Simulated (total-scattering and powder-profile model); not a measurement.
# Pair distribution function of Sr₃Ru₂O₇

Sr₃Ru₂O₇ in the tetragonal space group I4/mmm, a = 3.890 Å and c = 20.552 Å. The reduced pair distribution function G(r) below was computed from this structure for X-rays, with data up to Q = 24 Å⁻¹.

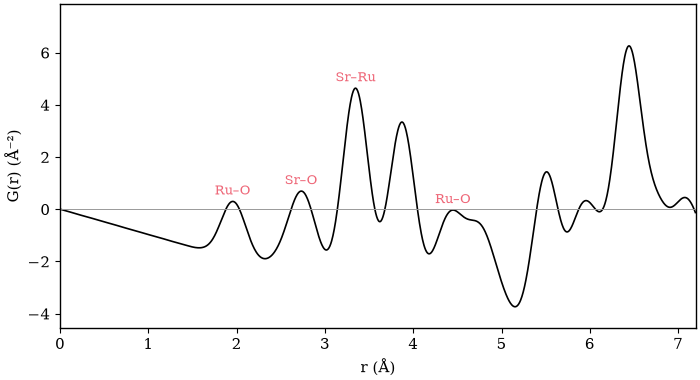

The first peak, at 1.96 Å, comes from Ru–O pairs: in the structure Ru has six O neighbours at 1.95 to 2.01 Å. Next come Sr–O pairs at 2.45 Å. Below the first distance there are no pairs, so G(r) falls along −4πρ₀r, here with ρ₀ = 0.077 atoms/Å³. With X-rays a pair counts by the product of its electrons: Ru–Ru weighs 30 times as much as O–O.
